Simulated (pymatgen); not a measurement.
# RbBaPO₄ seen with X-rays and with neutrons

RbBaPO₄ in the orthorhombic space group Pnma, with a = 7.950 Å, b = 5.806 Å and c = 10.262 Å (computed by DFT). The two patterns below are simulations from the same structure, for X-rays of 0.6199 Å and neutrons of 2.41 Å (without magnetic scattering). The axis d doesn’t depend on the wavelength, so lines of the same planes stand at the same place.

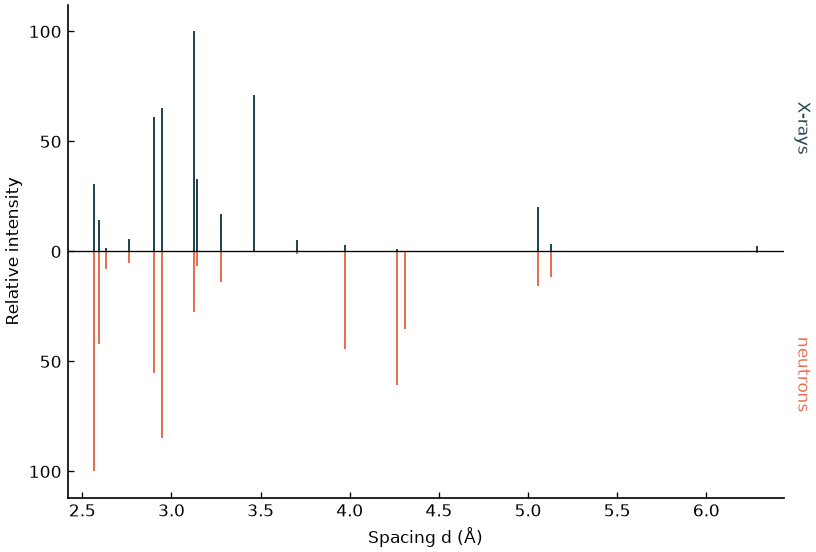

In the range that both cover, (211) (d = 3.124 Å) is the strongest line with X-rays and (301) (d = 2.566 Å) with neutrons. (301) goes from 31 % with X-rays to 100 % with neutrons. (211) goes from 100 % with X-rays to 28 % with neutrons. X-rays scatter from electrons, so Ba with 56 of them outweighs O with 8, and the atoms' scattering falls off towards small d. Neutrons scatter from nuclei, without such a fall-off, and with scattering lengths that have nothing to do with the number of electrons: 5.1 fm for Ba, 7.1 fm for Rb, 5.1 fm for P and 5.8 fm for O. Both patterns are scaled to their strongest line in the range shown; lines under about 0.5 % are missing. The run says nothing on whether this crystal structure is the stable one.

What the underlying runs cost (pymatgen, RbBaPO4), all on 1 thread of Arm Neoverse V2, shared host:

| run | wall time |
| --- | --- |
| X-ray powder pattern | 1.3 s |
| neutron powder pattern | 1.3 s |
